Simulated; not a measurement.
## Molecular dynamics of C₂H₅NOSi

C₂H₅NOSi, SMILES OC1N=C1[SiH3], computed with RKS BLYP/6-31G*.

The geometry comes from this level: PBE0-D4/def2-TZVP. Figures and captions count atoms from 1; the log counts them from 0 in places.

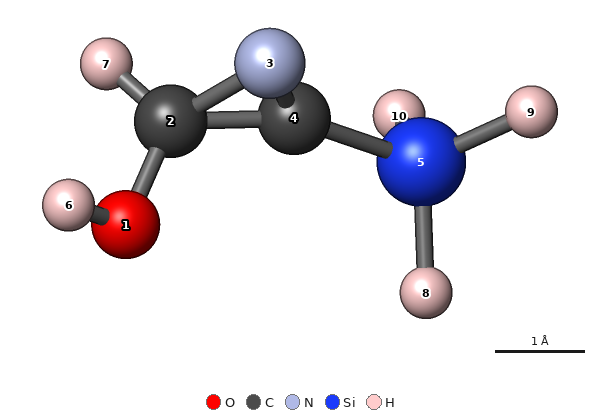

*The input geometry (ball-and-stick view, seen at a tilt; atoms are numbered from 1 in the order of the input).*

Bond lengths as drawn: C–C 1.44 Å, C–H 1.09 Å, C–N 1.27 to 1.48 Å, C–O 1.38 Å, C–Si 1.86 Å, H–O 0.96 Å and H–Si 1.48 Å.

**Input**
```yaml
crystal:
  periodic: [false, false, false]
  atoms:
    - {symbol: O, position_ang: [-1.777925, 1.291699, 0.179645]}
    - {symbol: C, position_ang: [-0.577901, 0.968632, 0.782901]}
    - {symbol: N, position_ang: [-0.454057, -0.358026, 1.429915]}
    - {symbol: C, position_ang: [0.126353, -0.200031, 0.316238]}
    - {symbol: Si, position_ang: [1.113272, -1.133373, -0.957822]}
    - {symbol: H, position_ang: [-2.376834, 1.638845, 0.847949]}
    - {symbol: H, position_ang: [-0.058418, 1.799859, 1.255423]}
    - {symbol: H, position_ang: [0.345279, -1.121121, -2.225070]}
    - {symbol: H, position_ang: [1.343284, -2.518950, -0.485548]}
    - {symbol: H, position_ang: [2.400047, -0.418633, -1.140834]}
basis:
  gaussian: {orbitals: "6-31G*"}
hamiltonian: {xc: {name: BLYP}}
md: {timestep: 1 fs, n_steps: 50, ensemble: nvt_langevin, temperature: 1000, initial_velocities: maxwell_boltzmann, friction: 0.01, seed: 264}
```

Machine: 4 threads of Arm Neoverse N1, 77 GiB of memory available, shared host.

Command:
```bash
dft run in.yaml --threads 4 --pin off --events-out ev --progress --plain --max-ram 10444MiB
```

**Log**
```
Functional definition: BLYP
  name "BLYP"
  cite "Becke, Phys. Rev. A 38, 3098 (1988) doi:10.1103/PhysRevA.38.3098"
  cite "Lee, Yang & Parr, Phys. Rev. B 37, 785 (1988) doi:10.1103/PhysRevB.37.785"
  parameter beta = 0.0042
  parameter a = 0.04918
  parameter b = 0.132
  parameter c = 0.2533
  parameter d = 0.349
  exchange = b88_x(beta = beta)
  correlation = lyp_c(a = a, b = b, c = c, d = d)
1067 factors; their error is unknown
mean field evaluation 1: about -13558.3302 eV, gradient 5.7e1 eV
mean field evaluation 2: about -13544.4151 eV, gradient 9.9e1 eV
mean field evaluation 4: about -13564.9328 eV, gradient 1.2e1 eV
mean field evaluation 8: about -13565.2057 eV, gradient 2.1e-1 eV
mean field evaluation 16: about -13565.1142 eV, gradient 2.2e-4 eV
mean field -13565.11424828 eV, -498.5087538598 hartree, gradient 9.5e-6 eV, S^2 0.000000; 0 other end points of the search recorded, 0 dependent functions left out
the calculation of the forces begins
reference -13565.11456694 eV, -498.5087655700 hartree; 23, 23 occupied and 66, 66 virtual orbitals, 1067 factors
md step     0: t =     0.00 fs  T =   900.0 K  F+E_penalty+E_count = -13565.11424828 eV  E_kin = 1.163340 eV  (29 SCF iters)
these checks for a lower state are left out or cut short: starts, cluster_reference, orbital_swaps, neighbouring_geometries, increment
1067 factors; their error is unknown
mean field -13565.09454423 eV, -498.5080297490 hartree, gradient 2.6e-5 eV, S^2 0.000000; 0 other end points of the search recorded, 0 dependent functions left out
the calculation of the forces begins
reference -13565.09486070 eV, -498.5080413793 hartree; 23, 23 occupied and 66, 66 virtual orbitals, 1067 factors
md step     1: t =     1.00 fs  T =   917.2 K  F+E_penalty+E_count = -13565.09454423 eV  E_kin = 1.185629 eV  (31 SCF iters)
[... from here on the SCF iterations and repeated set-up lines of each step are left out, up to the last step ...]
md step     2: t =     2.00 fs  T =   879.0 K  F+E_penalty+E_count = -13564.98457844 eV  E_kin = 1.136226 eV  (31 SCF iters)
md step     3: t =     3.00 fs  T =   825.9 K  F+E_penalty+E_count = -13564.90477735 eV  E_kin = 1.067612 eV  (31 SCF iters)
md step     4: t =     4.00 fs  T =   861.6 K  F+E_penalty+E_count = -13564.90490940 eV  E_kin = 1.113647 eV  (31 SCF iters)
md step     5: t =     5.00 fs  T =   930.0 K  F+E_penalty+E_count = -13564.93991658 eV  E_kin = 1.202175 eV  (31 SCF iters)
md step     6: t =     6.00 fs  T =   822.9 K  F+E_penalty+E_count = -13564.89973051 eV  E_kin = 1.063743 eV  (32 SCF iters)
md step     7: t =     7.00 fs  T =   790.0 K  F+E_penalty+E_count = -13564.77855443 eV  E_kin = 1.021137 eV  (33 SCF iters)
md step     8: t =     8.00 fs  T =   735.1 K  F+E_penalty+E_count = -13564.72969237 eV  E_kin = 0.950162 eV  (33 SCF iters)
md step     9: t =     9.00 fs  T =   727.8 K  F+E_penalty+E_count = -13564.73049623 eV  E_kin = 0.940696 eV  (33 SCF iters)
md step    10: t =    10.00 fs  T =   652.3 K  F+E_penalty+E_count = -13564.65886456 eV  E_kin = 0.843215 eV  (33 SCF iters)
md step    11: t =    11.00 fs  T =   589.1 K  F+E_penalty+E_count = -13564.53141698 eV  E_kin = 0.761466 eV  (33 SCF iters)
md step    12: t =    12.00 fs  T =   580.3 K  F+E_penalty+E_count = -13564.43966433 eV  E_kin = 0.750091 eV  (34 SCF iters)
md step    13: t =    13.00 fs  T =   543.9 K  F+E_penalty+E_count = -13564.43179269 eV  E_kin = 0.702986 eV  (33 SCF iters)
md step    14: t =    14.00 fs  T =   577.5 K  F+E_penalty+E_count = -13564.49905870 eV  E_kin = 0.746414 eV  (34 SCF iters)
md step    15: t =    15.00 fs  T =   644.8 K  F+E_penalty+E_count = -13564.57036342 eV  E_kin = 0.833442 eV  (33 SCF iters)
md step    16: t =    16.00 fs  T =   577.9 K  F+E_penalty+E_count = -13564.54765547 eV  E_kin = 0.746993 eV  (33 SCF iters)
md step    17: t =    17.00 fs  T =   530.1 K  F+E_penalty+E_count = -13564.46709687 eV  E_kin = 0.685226 eV  (53 SCF iters)
md step    18: t =    18.00 fs  T =   643.9 K  F+E_penalty+E_count = -13564.50065077 eV  E_kin = 0.832291 eV  (32 SCF iters)
md step    19: t =    19.00 fs  T =   729.0 K  F+E_penalty+E_count = -13564.59597860 eV  E_kin = 0.942348 eV  (32 SCF iters)
md step    20: t =    20.00 fs  T =   718.0 K  F+E_penalty+E_count = -13564.62498575 eV  E_kin = 0.928083 eV  (32 SCF iters)
md step    21: t =    21.00 fs  T =   751.3 K  F+E_penalty+E_count = -13564.60792797 eV  E_kin = 0.971070 eV  (32 SCF iters)
md step    22: t =    22.00 fs  T =   768.8 K  F+E_penalty+E_count = -13564.59898288 eV  E_kin = 0.993746 eV  (32 SCF iters)
md step    23: t =    23.00 fs  T =   790.4 K  F+E_penalty+E_count = -13564.62658066 eV  E_kin = 1.021649 eV  (33 SCF iters)
md step    24: t =    24.00 fs  T =   823.3 K  F+E_penalty+E_count = -13564.68875213 eV  E_kin = 1.064242 eV  (33 SCF iters)
md step    25: t =    25.00 fs  T =   864.7 K  F+E_penalty+E_count = -13564.74273438 eV  E_kin = 1.117731 eV  (33 SCF iters)
md step    26: t =    26.00 fs  T =   812.6 K  F+E_penalty+E_count = -13564.72961936 eV  E_kin = 1.050407 eV  (33 SCF iters)
md step    27: t =    27.00 fs  T =   721.2 K  F+E_penalty+E_count = -13564.67827439 eV  E_kin = 0.932287 eV  (33 SCF iters)
md step    28: t =    28.00 fs  T =   758.7 K  F+E_penalty+E_count = -13564.68728408 eV  E_kin = 0.980656 eV  (33 SCF iters)
md step    29: t =    29.00 fs  T =   840.5 K  F+E_penalty+E_count = -13564.73956875 eV  E_kin = 1.086441 eV  (33 SCF iters)
md step    30: t =    30.00 fs  T =   859.7 K  F+E_penalty+E_count = -13564.73722177 eV  E_kin = 1.111269 eV  (33 SCF iters)
md step    31: t =    31.00 fs  T =   833.3 K  F+E_penalty+E_count = -13564.68464484 eV  E_kin = 1.077140 eV  (33 SCF iters)
md step    32: t =    32.00 fs  T =   754.4 K  F+E_penalty+E_count = -13564.63270080 eV  E_kin = 0.975103 eV  (33 SCF iters)
md step    33: t =    33.00 fs  T =   609.4 K  F+E_penalty+E_count = -13564.61077517 eV  E_kin = 0.787730 eV  (33 SCF iters)
md step    34: t =    34.00 fs  T =   624.6 K  F+E_penalty+E_count = -13564.62240973 eV  E_kin = 0.807403 eV  (33 SCF iters)
md step    35: t =    35.00 fs  T =   617.8 K  F+E_penalty+E_count = -13564.60703636 eV  E_kin = 0.798587 eV  (33 SCF iters)
md step    36: t =    36.00 fs  T =   569.8 K  F+E_penalty+E_count = -13564.54639953 eV  E_kin = 0.736548 eV  (33 SCF iters)
md step    37: t =    37.00 fs  T =   591.4 K  F+E_penalty+E_count = -13564.56688647 eV  E_kin = 0.764412 eV  (33 SCF iters)
md step    38: t =    38.00 fs  T =   711.8 K  F+E_penalty+E_count = -13564.66243109 eV  E_kin = 0.920033 eV  (33 SCF iters)
md step    39: t =    39.00 fs  T =   801.8 K  F+E_penalty+E_count = -13564.69327917 eV  E_kin = 1.036460 eV  (32 SCF iters)
md step    40: t =    40.00 fs  T =   804.1 K  F+E_penalty+E_count = -13564.65821000 eV  E_kin = 1.039421 eV  (32 SCF iters)
md step    41: t =    41.00 fs  T =   819.0 K  F+E_penalty+E_count = -13564.63669929 eV  E_kin = 1.058699 eV  (32 SCF iters)
md step    42: t =    42.00 fs  T =   826.7 K  F+E_penalty+E_count = -13564.66161558 eV  E_kin = 1.068533 eV  (33 SCF iters)
md step    43: t =    43.00 fs  T =   858.0 K  F+E_penalty+E_count = -13564.70360452 eV  E_kin = 1.109107 eV  (33 SCF iters)
md step    44: t =    44.00 fs  T =   842.9 K  F+E_penalty+E_count = -13564.70583415 eV  E_kin = 1.089474 eV  (33 SCF iters)
md step    45: t =    45.00 fs  T =   780.1 K  F+E_penalty+E_count = -13564.64286846 eV  E_kin = 1.008413 eV  (33 SCF iters)
md step    46: t =    46.00 fs  T =   777.5 K  F+E_penalty+E_count = -13564.55482004 eV  E_kin = 1.005040 eV  (33 SCF iters)
md step    47: t =    47.00 fs  T =   768.8 K  F+E_penalty+E_count = -13564.49960310 eV  E_kin = 0.993805 eV  (33 SCF iters)
md step    48: t =    48.00 fs  T =   729.2 K  F+E_penalty+E_count = -13564.46376342 eV  E_kin = 0.942594 eV  (33 SCF iters)
md step    49: t =    49.00 fs  T =   729.9 K  F+E_penalty+E_count = -13564.41688559 eV  E_kin = 0.943465 eV  (33 SCF iters)
these checks for a lower state are left out or cut short: starts, cluster_reference, orbital_swaps, neighbouring_geometries, increment
1067 factors; their error is unknown
mean field -13564.35744756 eV, -498.4809419460 hartree, gradient 9.8e-6 eV, S^2 0.000000; 0 other end points of the search recorded, 0 dependent functions left out
the calculation of the forces begins
reference -13564.35776426 eV, -498.4809535848 hartree; 23, 23 occupied and 66, 66 virtual orbitals, 1067 factors
1067 factors; their error is unknown
mean field evaluation 416: about -13564.3575 eV, gradient 1.9e-2 eV
mean field -13564.35744756 eV, -498.4809419460 hartree, gradient 9.8e-6 eV, S^2 0.000000; 1 other end points of the search recorded, 0 dependent functions left out
the calculation of the forces begins
reference -13564.35776426 eV, -498.4809535848 hartree; 23, 23 occupied and 66, 66 virtual orbitals, 1067 factors
md step    50: t =    50.00 fs  T =   710.5 K  F+E_penalty+E_count = -13564.35744756 eV  E_kin = 0.918385 eV  (53 SCF iters)
```

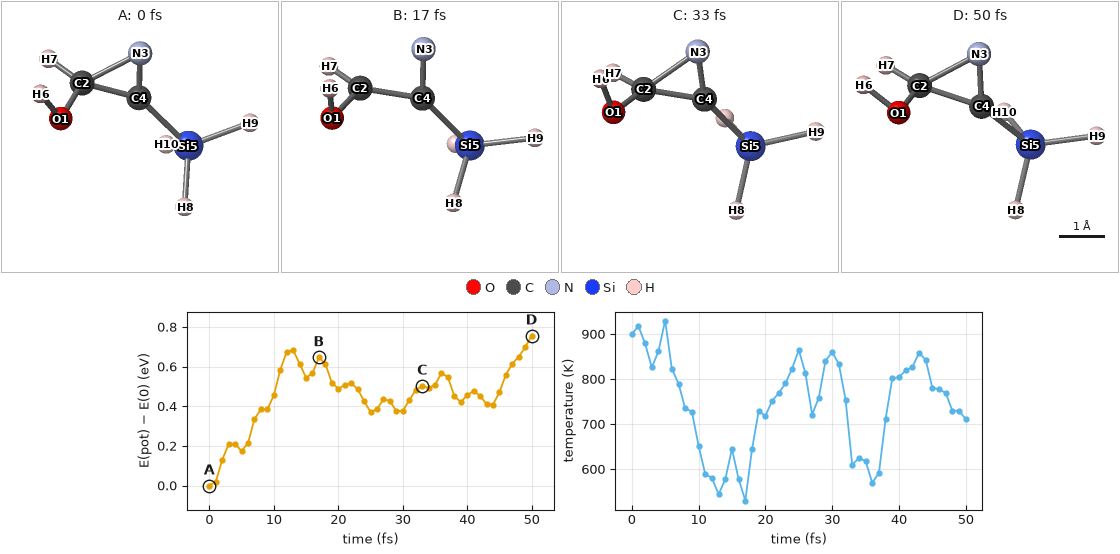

*Frames of the molecular dynamics (ball-and-stick, seen at a tilt) above the curves, on which the letters mark them.*

The trajectory kept here has 51 frames over 50 fs. The temperature starts at 900 K, ranges from 530 to 930 K and averages 755 K over the second half. The potential energy ends 0.757 eV above its first value. After an unweighted best fit of the last frame on the first, the root-mean-square displacement is 0.33 Å.

```
Total energy: -13564.35776426 eV, -498.4809535848 hartree
Atom 0 at    -1.673335     1.443855     0.613757 Å, force     2.609769     2.079963     1.045315 eV/Å
Atom 1 at    -0.177720     1.112289     0.597399 Å, force    -3.813926    -1.961255     0.133435 eV/Å
Atom 2 at    -0.045604    -0.239592     1.344718 Å, force     0.270511     0.346326     0.004834 eV/Å
Atom 3 at    -0.071420    -0.265607     0.056591 Å, force     2.153759     0.314697    -0.557051 eV/Å
Atom 4 at     0.904592    -1.247387    -1.329292 Å, force    -0.212287     0.983801     0.375593 eV/Å
Atom 5 at    -1.637474     2.228828     1.270487 Å, force    -0.691570    -1.079354    -0.957108 eV/Å
Atom 6 at     0.510326     1.942388     0.765970 Å, force     0.217364    -0.174482    -0.163322 eV/Å
Atom 7 at     0.298413    -0.923260    -2.679958 Å, force     0.226324    -0.141044     0.323844 eV/Å
Atom 8 at     0.964244    -2.739641    -1.111515 Å, force     0.057955     0.321284     0.040298 eV/Å
Atom 9 at     2.280797    -0.519940    -1.170143 Å, force    -0.817900    -0.689937    -0.245837 eV/Å
Dipole moment:     0.365949     0.162771    -0.228972 e Å
```

**Trajectory as extended XYZ (Å, eV, eV/Å), 10 of the 51 frames kept, from step=0 to step=50**
```
10
Properties=species:S:1:pos:R:3:forces:R:3 step=0 time_fs=0.0 energy=-13565.11425 temperature=900.0
O    -1.7779    1.2917    0.1796   -0.2639  -0.0710  -1.1662
C    -0.5779    0.9686    0.7829    0.1188   0.9210   0.0494
N    -0.4541   -0.3580    1.4299   -0.5819  -1.1243   1.8724
C     0.1264   -0.2000    0.3162    0.9070  -0.1961  -1.3942
Si    1.1133   -1.1334   -0.9578    0.0036  -0.0188  -0.0209
H    -2.3768    1.6388    0.8479   -0.5750   0.3433   0.6874
H    -0.0584    1.7999    1.2554    0.2151   0.3075   0.1912
H     0.3453   -1.1211   -2.2251   -0.0667  -0.0220  -0.1917
H     1.3433   -2.5189   -0.4855    0.0562  -0.2032   0.0294
H     2.4000   -0.4186   -1.1408    0.1869   0.0636  -0.0568
10
Properties=species:S:1:pos:R:3:forces:R:3 step=6 time_fs=6.0 energy=-13564.89973 temperature=822.9
O    -1.8445    1.3668    0.2346    1.8509  -0.8997  -1.0315
C    -0.5364    0.9866    0.7444   -1.7065   1.3257   0.5861
N    -0.3662   -0.3875    1.4819   -0.2601   0.6442  -0.0014
C     0.0877   -0.2176    0.2914    1.1703  -0.7010  -0.2307
Si    1.1082   -1.1403   -0.9890   -0.2370  -0.3517  -0.9592
H    -2.4284    1.5926    0.9578   -0.4638   0.2572   1.1605
H     0.0286    1.8615    1.1328   -0.1137  -0.4823  -0.0163
H     0.1222   -1.1066   -2.1502    0.6594   0.1388   0.0048
H     1.2672   -2.5923   -0.6949   -0.0036  -0.0246   0.3293
H     2.5331   -0.6174   -1.2732   -0.8959   0.0933   0.1585
10
Properties=species:S:1:pos:R:3:forces:R:3 step=11 time_fs=11.0 energy=-13564.53142 temperature=589.1
O    -1.8725    1.4245    0.2640    0.4675  -0.6024   2.4123
C    -0.5201    1.0265    0.6975   -1.6908  -0.7426   0.1675
N    -0.2990   -0.3927    1.5229    0.0729   1.6169  -2.1991
C     0.0778   -0.2343    0.2698    0.6200  -0.3366   1.7477
Si    1.1091   -1.1611   -1.0300   -1.7396  -0.3922  -0.1420
H    -2.4275    1.5078    1.1530    1.3129  -0.1319  -1.9898
H     0.1129    1.8549    0.9954    0.0877   0.3088   0.3338
H     0.0472   -1.0793   -2.0678    0.3889   0.1802  -0.7397
H     1.1506   -2.6049   -0.7853    0.1558  -0.5082   0.4749
H     2.4737   -0.7429   -1.3553    0.3246   0.6079  -0.0657
10
Properties=species:S:1:pos:R:3:forces:R:3 step=17 time_fs=17.0 energy=-13564.46710 temperature=530.1
O    -1.8831    1.4853    0.3224    3.6717  -1.0542  -2.8780
C    -0.5081    1.0601    0.6415   -1.1574  -1.0592   0.3298
N    -0.2261   -0.3455    1.5338   -0.6106   1.2767  -0.5746
C     0.0702   -0.2682    0.2909    0.9883   0.6053  -0.2408
Si    1.0875   -1.1822   -1.0789   -1.4416  -0.3657  -0.1281
H    -2.3014    1.4709    1.1377   -1.8703   0.0810   3.3000
H     0.1519    1.8757    0.9282    0.0382   0.1848   0.1510
H     0.0285   -0.9665   -2.1285    0.5534  -0.0180  -0.3822
H     1.0324   -2.6787   -0.8240    0.3902   0.4188   0.0759
H     2.4648   -0.6475   -1.4602   -0.5620  -0.0697   0.3469
10
Properties=species:S:1:pos:R:3:forces:R:3 step=22 time_fs=22.0 energy=-13564.59898 temperature=768.8
O    -1.8422    1.5192    0.3734    0.0055  -1.0774   2.2392
C    -0.5024    1.0703    0.6019    0.2379  -0.8403   1.0156
N    -0.1944   -0.2820    1.5336   -0.5782   0.7089  -0.3877
C     0.0782   -0.3047    0.2885    0.3773   1.3216  -0.7664
Si    1.0599   -1.1991   -1.1259   -1.9057   0.4675  -0.4334
H    -2.2787    1.5159    1.3326    0.9002   0.1217  -2.2316
H     0.1732    1.8741    0.9435   -0.1083  -0.1921  -0.2509
H     0.1329   -0.8992   -2.3341    0.6078  -0.3392   0.5546
H     1.0236   -2.6640   -0.8267    0.4208   0.0316  -0.0991
H     2.3563   -0.5247   -1.4542    0.0425  -0.2023   0.3596
10
Properties=species:S:1:pos:R:3:forces:R:3 step=28 time_fs=28.0 energy=-13564.68728 temperature=758.7
O    -1.7846    1.5454    0.4617    0.6090  -1.0839  -3.4003
C    -0.4909    1.0494    0.5811    1.1256  -0.5639   1.4032
N    -0.1836   -0.2044    1.5101    0.2211   0.0580  -1.7697
C     0.1007   -0.3134    0.2359   -1.2245   1.3508   0.7677
Si    1.0101   -1.2112   -1.1773    0.1274   0.3465   1.1337
H    -2.1786    1.6604    1.2960   -0.8803   0.2073   2.6103
H     0.2094    1.8593    0.7967    0.3332   0.0978  -0.1051
H     0.4088   -0.9153   -2.4551   -0.7772  -0.0526  -0.7530
H     1.1062   -2.6595   -0.8521    0.2021  -0.0931  -0.1499
H     2.2892   -0.4506   -1.3060    0.2635  -0.2669   0.2632
10
Properties=species:S:1:pos:R:3:forces:R:3 step=33 time_fs=33.0 energy=-13564.61077 temperature=609.4
O    -1.7316    1.5444    0.5106   -2.3280   0.1728   0.9056
C    -0.4715    1.0229    0.6014    2.0845   1.4111   0.7195
N    -0.1771   -0.1665    1.4629    0.4349  -0.7456   0.3605
C     0.0921   -0.2856    0.2097   -1.1835  -0.3539  -1.1963
Si    0.9627   -1.2239   -1.2177    1.3942   0.6842   0.9340
H    -2.1039    1.7940    1.4529    1.1012  -0.6859  -1.8537
H     0.2985    1.8220    0.6591   -0.1757  -0.0047   0.2151
H     0.5408   -0.9515   -2.6258   -0.4558  -0.0946   0.2375
H     1.2464   -2.6684   -0.8995   -0.2475   0.1524  -0.1721
H     2.3160   -0.4611   -1.1041   -0.6243  -0.5356  -0.1502
10
Properties=species:S:1:pos:R:3:forces:R:3 step=39 time_fs=39.0 energy=-13564.69328 temperature=801.8
O    -1.6968    1.5141    0.5514   -0.7934   0.5243   0.4639
C    -0.3902    1.0517    0.6286    0.6327   0.6722  -0.6211
N    -0.1561   -0.1579    1.4130    0.6735  -1.3520   0.9359
C     0.0449   -0.2775    0.1482   -0.7081  -0.1381  -0.9867
Si    0.9349   -1.2257   -1.2629    0.7296  -0.0915   0.5122
H    -1.8986    1.9183    1.4528    0.1559  -0.4215  -0.9345
H     0.3872    1.8254    0.6357   -0.0334   0.3259   0.3288
H     0.5792   -0.9774   -2.7211   -0.2903   0.0180   0.6496
H     1.3284   -2.6788   -1.0299   -0.6050   0.2948  -0.0290
H     2.2349   -0.5519   -0.9817    0.2384   0.1680  -0.3191
10
Properties=species:S:1:pos:R:3:forces:R:3 step=44 time_fs=44.0 energy=-13564.70583 temperature=842.9
O    -1.6840    1.4834    0.5757    1.3497   0.3918  -0.1251
C    -0.2832    1.0988    0.6319   -1.5169  -1.0878  -0.7599
N    -0.1129   -0.1890    1.3790    0.5400  -0.5610   0.0498
C    -0.0155   -0.2826    0.0912    0.5045   0.9965   0.0415
Si    0.9225   -1.2310   -1.3007    0.1554   0.3078   1.4119
H    -1.7441    2.0485    1.3724   -0.5151   0.2121   0.1374
H     0.4495    1.9253    0.7206   -0.1548  -0.3947   0.0265
H     0.5187   -0.9592   -2.6610   -0.5291   0.2298  -0.7271
H     1.2328   -2.6641   -1.1104   -0.3519  -0.3629   0.1455
H     2.2076   -0.5681   -1.0302    0.5181   0.2684  -0.2007
10
Properties=species:S:1:pos:R:3:forces:R:3 step=50 time_fs=50.0 energy=-13564.35745 temperature=710.5
O    -1.6733    1.4439    0.6138    2.6098   2.0800   1.0453
C    -0.1777    1.1123    0.5974   -3.8139  -1.9613   0.1334
N    -0.0456   -0.2396    1.3447    0.2705   0.3463   0.0048
C    -0.0714   -0.2656    0.0566    2.1538   0.3147  -0.5571
Si    0.9046   -1.2474   -1.3293   -0.2123   0.9838   0.3756
H    -1.6375    2.2288    1.2705   -0.6916  -1.0794  -0.9571
H     0.5103    1.9424    0.7660    0.2174  -0.1745  -0.1633
H     0.2984   -0.9233   -2.6800    0.2263  -0.1410   0.3238
H     0.9642   -2.7396   -1.1115    0.0580   0.3213   0.0403
H     2.2808   -0.5199   -1.1701   -0.8179  -0.6899  -0.2458
```

**Key numbers**

```csv
quantity,value
outcome,finished
mean temperature over the second half,755 K
trajectory,"50 steps, 50 fs"
ensemble,nvt_langevin
temperature in the input,1000 K
time step,1 fs
potential energy (last step),−13564.3578 eV
SCF solution under orbital rotations (last step),stable
largest force (length of the vector) (last step),4.291 eV/Å
dipole moment (last step),2.22 D
wall time,70 s (CPU time 4.3 min)
peak memory,0.48 GiB
```

**Notes**

So short a trajectory is not equilibrated. The logged temperature at the start can lie below the typed one, since it is counted over all degrees of freedom.
